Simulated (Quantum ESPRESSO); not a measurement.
# Vibrational modes of LiC

LiC in the orthorhombic space group Immm, with a = 3.505 Å, b = 4.741 Å and c = 5.196 Å. The arrows show how the atoms move in three of the vibrations at the zone centre; half a period later all arrows turn round. Modes computed with LDA in Quantum ESPRESSO (a plane-wave cutoff of 612 eV and 8 × 8 × 8 k-points), at the computed lattice constants.

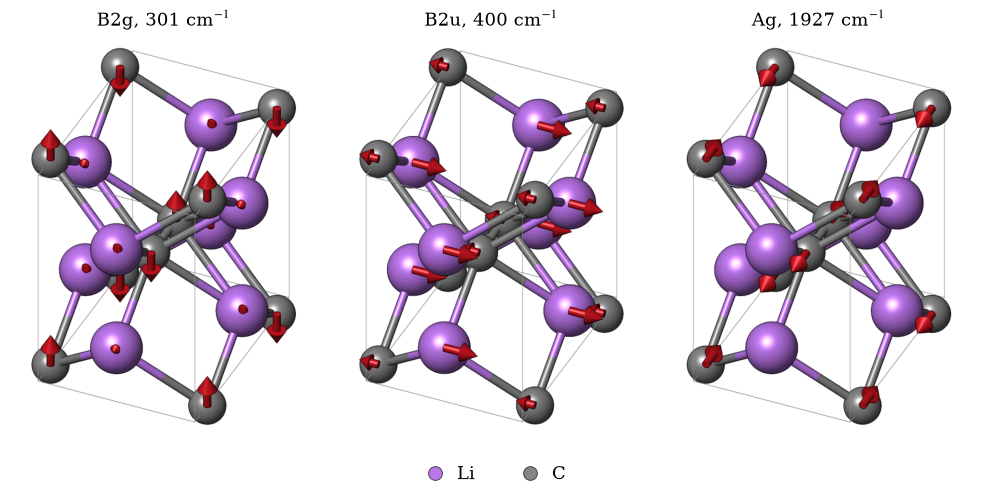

- The B2g mode at 301 cm⁻¹: C has 97 % of the kinetic energy. It absorbs no infrared light.
- The B2u mode at 400 cm⁻¹: Li has 63 % of the kinetic energy.
- The Ag mode at 1927 cm⁻¹: only C atoms move. It absorbs no infrared light.
- The electric field that a polar vibration sets up near the zone centre splits off a longitudinal mode at a higher frequency, which isn't drawn here.

Measured cost of this study's runs, whether or not they are used above (LDA, LiC, 4 atoms, k-mesh 8×8×8, cutoff 45 Ry), on shared hosts:

| program | run | hardware | wall time |
| --- | --- | --- | --- |
| Quantum ESPRESSO's pw.x | SCF | 4 MPI ranks of Arm Neoverse V2 | 6.4 s |
| Quantum ESPRESSO's ph.x | phonons by linear response | 4 MPI ranks of Arm Neoverse V2 | 2.4 min |
| Quantum ESPRESSO's dynmat.x | zone-centre modes, IR and Raman | 1 thread of Arm Neoverse V2 | 0.47 s |

Each time is that of one step. Some steps read the files of earlier runs, which need not all be listed here.

[This study's Quantum ESPRESSO runs used version 7.5.]
